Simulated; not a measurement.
# Phonon-limited resistivity of GePt (Pnma), part 2 of 3

Aim: how strongly do electrons couple to phonons in GePt (Pnma), and what resistivity does that give?

DFT PBE, scalar-relativistic, plane waves, PAW; PAW set soft_1.

So far. Step 3 (Relaxing cell and atoms): The largest force is now 0.0019 eV/Å and the largest stress component 0.013 GPa. Step 4 (Tight relaxation): The largest force is now 6.4e-4 eV/Å and the largest stress component 0.0071 GPa, small enough for phonons. The relaxed cell has a, b, c = 5.811, 3.768, 6.163 Å (conventional setting).

## (5) Resistivity: q 2×3×2, k 6×9×4, scattering 8×12×8

Phonons, couplings and the Boltzmann equation in one run.

File input.yaml:

```yaml
crystal:
  lattice:
    - [5.8106294146, 0.0, 0.0]
    - [0.0, 3.7683646212, 0.0]
    - [0.0, 0.0, 6.1629490459]
  atoms:
    - { symbol: Ge, position: [0.1862134098, 0.25, 0.5891374101] }
    - { symbol: Ge, position: [0.3137865902, 0.75, 0.0891374101] }
    - { symbol: Ge, position: [0.6862134098, 0.25, 0.9108625899] }
    - { symbol: Ge, position: [0.8137865902, 0.75, 0.4108625899] }
    - { symbol: Pt, position: [0.9979138969, 0.25, 0.1921197429] }
    - { symbol: Pt, position: [0.5020861031, 0.75, 0.6921197429] }
    - { symbol: Pt, position: [0.4979138969, 0.25, 0.3078802571] }
    - { symbol: Pt, position: [0.0020861031, 0.75, 0.8078802571] }
kpoints:
  mp_grid: { grid: [6, 9, 4] }
hamiltonian:
  xc: pbe
  pseudopotentials: { kind: paw, paw: { folder: soft_1 } }
scf:
  occupations: { method: methfessel_paxton, width: 0.2 }
output:
  eigenvalues: true
phonons:
  method: dfpt
  qmesh: [2, 3, 2]
  temperatures: { t_max: 1000, t_step: 50 }
  qpath:
    path:
      - [[0.0, 0.0, 0.0], [0.5, 0.0, 0.0], [0.5, 0.5, 0.0], [0.0, 0.5, 0.0], [0.0, 0.0, 0.0], [0.0, 0.0, 0.5], [0.5, 0.0, 0.5], [0.5, 0.5, 0.5], [0.0, 0.5, 0.5], [0.0, 0.0, 0.5]]
      - [[0.5, 0.0, 0.0], [0.5, 0.0, 0.5]]
    npoints: 6
  electrical_resistivity:
    mesh: [8, 12, 8]
    temperatures: [20.0, 50.0, 80.0, 100.0, 150.0, 200.0, 273.0, 300.0, 400.0, 500.0, 600.0, 800.0]
  superconductivity: { mesh: [8, 12, 8] }
```

The run is started by

```
dft run input.yaml --threads 16 --pin off --max-ram 92160MiB --backend cuda --events-out ev --progress --plain --runs-dir out --max-vram 78GiB
```

Numbers of over 12 decimals in the logs are rounded to 6 here.

Log:

```text
Warning: phonons: the dynamical matrix that this run interpolates holds no multipole term above the dipole-dipole one, and a site of this crystal is no centre of inversion, so its interpolated transverse optical and acoustic branches and sound speeds can stay off near Gamma, and the density of states and the thermodynamics with them. What a run solves at a wave vector of phonons.qpoints, Gamma apart, where the deck admits one, is free of this, and under fd what a larger phonons.supercell samples
[...]
Crystal: 8 atoms, lattice volume = 134.947 Å³
Basis set: ecut = 420 eV, 2623 PW (Γ), exchange–correlation on 80×60×96 points (8 copies of the dense FFT grid, shifted against one another)
Bands: 77, of which v1, the nominal top of the filled ones, is band 64 counted from 1 (63 counted from 0)
Symmetry: 8 space group operations
k-points: 60 of 216
[...]
SCF iter   1: F=—  HF=-67286.376314 eV  |F-HF|=—  |Δ(HF+E_count)|=         —  Δρ=1.01e-1  dr2=1.86e1  ethr=3.10e-3  ⟨swp⟩=4.9  Hψ=14332  notcnv=0
[...]
SCF iter   2: F=—  HF=-67283.511955 eV  |F-HF|=—  |Δ(HF+E_count)|=    2.86e0  S|Δr|=    0.00e0  Δρ=5.13e-2  dr2=4.94e0  ethr=3.10e-3  ⟨swp⟩=2.0  Hψ=6950  notcnv=0  defer=300
[...]
SCF iter  13: F=-67282.516963 eV  HF=-67282.516963 eV  |F-HF|=1.46e-11  |Δ(HF+E_count)|=  1.46e-11  S|Δr|=    0.00e0  Δρ=3.16e-8  dr2=1.99e-12  ethr=1.00e-12  ⟨swp⟩=10.8  Hψ=20670  notcnv=0
SCF 1 converged in 13 iterations: F = -67282.516963 eV  dr2 = 1.99e-12
[...]
SCF iter   1: F=—  HF=-67282.516421 eV  |F-HF|=—  |Δ(HF+E_count)|=         —  Δρ=4.46e-7  dr2=1.93e-10  ethr=5.85e-8  ⟨swp⟩=3.3  Hψ=25618  notcnv=0
eigensolver tolerance schedule: the retry pair's looser diagonalisation over-reported the residual by 387167.15 of it (diagonalisation noise at an unbounded share of the residual, at the tolerance the schedule requests for it); recorded, not acted on — ethr = c·dr2/N_el stays at c = 1.0e-1
[...]
SCF iter   2: F=—  HF=-67282.516963 eV  |F-HF|=—  |Δ(HF+E_count)|=   5.42e-4  S|Δr|=    0.00e0  Δρ=2.05e-7  dr2=4.02e-11  ethr=1.00e-12  ⟨swp⟩=3.8  Hψ=12556  notcnv=0
[...]
SCF iter   4: F=-67282.516963 eV  HF=-67282.516963 eV  |F-HF|=1.46e-11  |Δ(HF+E_count)|=  4.37e-11  S|Δr|=    0.00e0  Δρ=7.97e-8  dr2=6.27e-12  ethr=1.00e-12  ⟨swp⟩=2.0  Hψ=8451  notcnv=0
SCF 2 converged in 4 iterations: F = -67282.516963 eV  dr2 = 6.27e-12
[...]
SCF 3 converged in 13 iterations: F = -67282.516963 eV  dr2 = 2.00e-12
[...]
SCF converged after 13 iterations
[...]
mean free path at 50 K (of a tensor a third of its trace): 89.9 nm by what each carries, 75.9 by the Fermi surface alone
  Hall coefficient in a weak field at 50 K (a third of the trace): 7.119e-11 m³/C (as a tensor it moves by 28.5 % between the two finest meshes); by each state's relaxation time: 5.034e-11 m³/C; by a constant relaxation time: 6.057e-11 m³/C
[...]
the resistivity times a path that all electrons share, by the Fermi surface of the deck's mesh alone (a third of the trace): 1.845e-15 Ω·m²
  not converged in the mesh (λ; λ_tr; the resistivity at 20 K by 6.18 %; the resistivity at 50 K by 3.77 %; the resistivity at 80 K by 3.54 %; the resistivity at 100 K by 3.47 %; the resistivity at 150 K by 3.33 %; the resistivity at 200 K by 3.24 %; the resistivity at 273 K by 3.25 %; the resistivity at 300 K by 3.31 %; the resistivity at 400 K by 3.59 %; the resistivity at 500 K by 3.88 %; the resistivity at 600 K  [...]
  vibrations of 12 cells: unjudged by the run; compare a larger repeat
  the changes of the potential over all sites missed a rigid shift's by 0.00 % (the site terms' by 0.26 %)
  at the force constants' own smearing the fine mesh and the k-points of their solves give squared frequencies that differ by 14.9 % of the larger at the most, at (0, 0, 0)
--- Superconductivity: potentials and phonons of a 2×3×2 supercell ---
           mesh         λ    ħω_log (meV)  μ* declared at (meV)
         8×12×8    0.3787           9.992               12.310
          4×6×4    0.3450          10.058               12.407
  λ by the species' shares of the modes' patterns: Ge 0.0966, Pt 0.2822
  with the Fermi level up to 29.9 meV (the hardest mode) off, states and modes as they are: density of states 1.0640 to 1.0909 /eV of one spin and cell, λ 0.3717 to 0.3861
  transition temperature on the deck's mesh (K), isotropic and anisotropic, restricted to the Fermi surface (FSR) and over the full bandwidth (FBW), and the last with the density of states resolved in a narrower window:
        μ*   McMillan   Allen–Dynes      iso. FSR      iso. FBW    aniso. FSR    aniso. FBW  narrow window
      0.08      0.576         0.586         0.532         0.531         0.612         0.611          0.611
      0.10      0.351         0.356         0.317         0.316         0.382         0.382          0.382
      0.12      0.192         0.195         0.171         0.171         0.221         0.221          0.221
      0.13      0.135         0.137         0.120         0.120         0.163         0.163          0.163
      0.14      0.091         0.092    none_found    none_found         0.117         0.117          0.117
      0.16      0.035         0.036    none_found    none_found    none_found    none_found     none_found
      0.20      0.002         0.002    none_found    none_found    none_found    none_found     none_found
  none_found: no transition down to 0.1 K
  isotope coefficients −∂ln Tc/∂ln M under μ* = 0.13, the force constants as they are, of the isotropic transitions restricted to the Fermi surface and over the full bandwidth: Ge -0.024 and -0.024, Pt 0.211 and 0.210
  gaps at the Fermi level over the full bandwidth under μ* = 0.1, 0.095 K: 0.032 to 0.084 meV
[...]
not converged in the mesh (λ, the transition temperature): between neighbouring meshes, the two finest first, λ moves by 8.90 % and the anisotropic transition temperature over the full bandwidth at μ* = 0.13 by (not known); converged means that the two finest part by at most 2.00 % and 5.00 %
  vibrations of 12 cells: unjudged by the run; compare a larger repeat
[...]
```

Wall time 2.3 min (1 × NVIDIA GB200 with 16 threads of Arm Neoverse V2, shared host); peak memory 7.4 GiB.

The column dr2 measures how far the density is from self-consistency, as an energy; F and HF (Harris–Foulkes) agree once it is small.

This step gave:

| Item | Value |
| --- | --- |
| zero point energy | 0.1958 eV/cell |
| share of imaginary modes | 0 |
| highest frequency on the path or at a solved wavevector | 240.3 cm⁻¹ |
| Debye temperature (second moment) | 269 K |
| resistivity at 300 K | 25.58 μΩ cm, mean of the axes |
| coupling constant λ | 0.3787 |
| density of states at the Fermi level | 1.075 states/eV a spin and cell |
| log mean phonon energy ħω_log | 9.992 meV |
| transport coupling constant λ_tr | 0.4616, 0.37, 0.3879 (xx, yy, zz) |
| Drude plasma energy | 4.091, 4.834, 4.119 eV (xx, yy, zz) |
| resistivity times mean free path | 19.16, 16.07, 20.12 × 10⁻¹⁶ Ω m² (xx, yy, zz) |
| second-moment phonon energy ħω₂ | 12.31 meV |

The Eliashberg function α²F has structure finer than the step of the table below, so its rows give means over 1 meV, whole bins alone (the curve runs from 0.117 to 29.8 meV). Peaks (meV: height): α²F 8.3: 0.345, 12.0: 0.247, 16.2: 0.063, 28.2: 0.0904; α²F tr 8.3: 0.390, 12.0: 0.261, 13.7: 0.195, 16.7: 0.0666, 28.9: 0.0872.

Table of Eliashberg function α²F by phonon energy; means over each step:

```csv
phonon energy (meV),α²F,α²F tr
1,3.3e-5,1.1e-5
2,7.7e-4,4.2e-4
3,0.00294,0.00198
4,0.00879,0.00767
5,0.0377,0.0411
6,0.0761,0.0913
7,0.119,0.130
8,0.254,0.279
9,0.235,0.248
10,0.170,0.188
11,0.135,0.145
12,0.192,0.204
13,0.140,0.153
14,0.0967,0.109
15,0.0138,0.0150
16,0.0449,0.0460
17,0.0563,0.0567
18,0.0318,0.0302
19,0.0278,0.0266
20,0.0239,0.0263
21,0.0222,0.0230
22,0.0347,0.0323
23,0.0500,0.0543
24,0.0468,0.0498
25,0.0405,0.0373
26,0.0244,0.0209
27,0.0580,0.0548
28,0.0777,0.0709
29,0.0653,0.0674
```

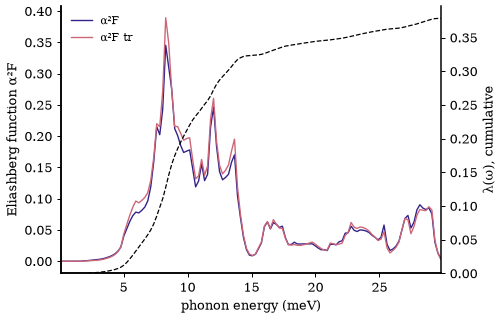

Eliashberg function α²F, plotted against phonon energy. The dashed line is the running λ.

Resistivity, by row:

```csv
T (K),ρ_xx (μΩ cm),ρ_yy,ρ_zz,"ρ by Ziman's lowest order, mean","ρ by relaxation times, mean",within 2 % of the coarser mesh
20,0.2027,0.132,0.202,0.2889,0.1843,no
50,3.027,1.81,2.658,2.783,2.375,no
80,6.715,3.958,5.718,5.743,5.165,no
100,9.133,5.372,7.724,7.7,7.011,no
150,14.97,8.782,12.57,12.47,11.49,no
200,20.63,12.08,17.27,17.11,15.82,no
273,28.75,16.79,24.01,23.79,22.04,no
300,31.72,18.51,26.49,26.24,24.32,no
400,42.72,24.87,35.67,35.31,32.74,no
500,53.71,31.19,44.89,44.38,41.17,no
600,64.75,37.51,54.18,53.49,49.64,no
800,87.14,50.21,73.03,71.98,66.8,no
```

By its own test the run is not converged in the mesh. λ = 0.379 and 25.6 μΩ cm at 300 K. By the run's own test λ moves by 9 % between its two finest scattering meshes.

(Part 2 of 3 ends here.)

[Logs are printed without paths, hosts, clocks, repeated set-up lines and the standing remarks that a program may print on its own settings, such as how far it seeks lower states.]

[Hosts, paths, dates, database ids (printed as entryN), source tags and the programs' standing remarks are cut or masked in the printed files.]
